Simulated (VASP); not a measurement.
# CaFe₂As₂ seen along its three axes

CaFe₂As₂, tetragonal, space group I4/mmm (No. 139), a = 3.936 Å and c = 10.204 Å. The picture shows the structure after relaxing cell and atoms with PBEsol in VASP.

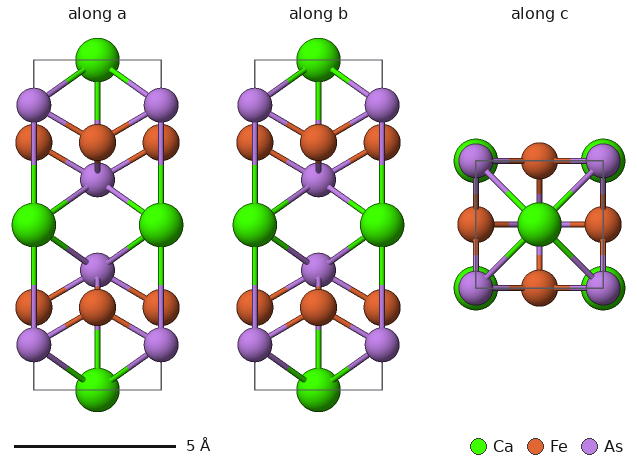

Down c the outline of the cell is a square, 3.94 Å on a side. The other two views show the cell's height c = 10.20 Å.

Atoms that lie behind one another merge in such a view: the 24 balls drawn show at 16 places down a, 16 places down b and 9 places down c.

The run (VASP, cell relaxation, PBEsol, spin-polarised, CaFe2As2, 5 atoms, k-mesh 8×8×8, cutoff 450 eV) took 77 s on 8 MPI ranks of Intel Xeon Platinum 8259CL at 2.50GHz (Skylake/Cascade Lake), shared host.
